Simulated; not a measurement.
# TiAl seen along its three axes

TiAl in the hexagonal space group P6̄m2; a = 2.849 Å and c = 4.616 Å. The picture shows the structure after relaxing cell and atoms with PBEsol.

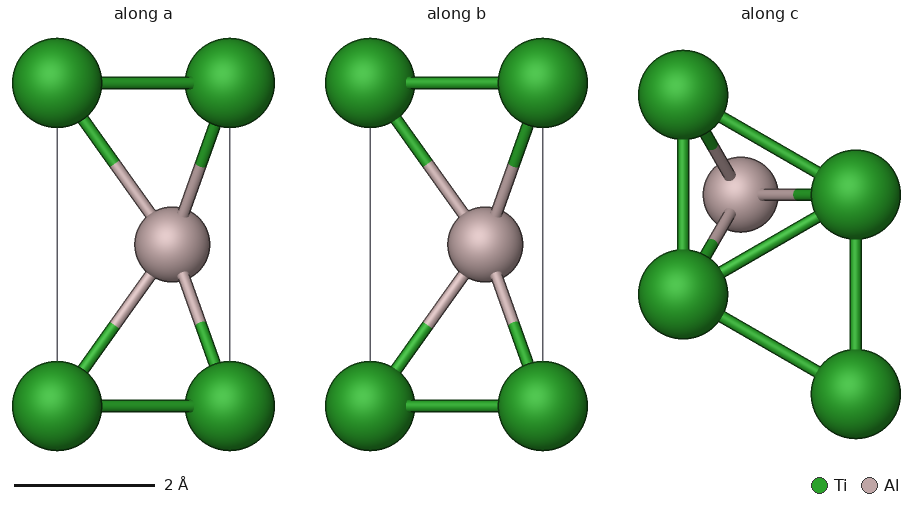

Down c the outline of the cell is a rhombus with angles of 60° and 120°, 2.85 Å on a side. The other two views show the cell's height c = 4.62 Å.

Atoms that lie behind one another merge in such a view: the 9 balls drawn show at 5 places down a, 5 places down b and 5 places down c.

Whether TiAl takes this structure at room conditions isn't tested here.

Run time: 6.6 s on 4 threads of Arm Neoverse V2, shared host (cell relaxation, PBEsol, TiAl, 2 atoms, k-mesh 15×15×8, cutoff 420 eV).
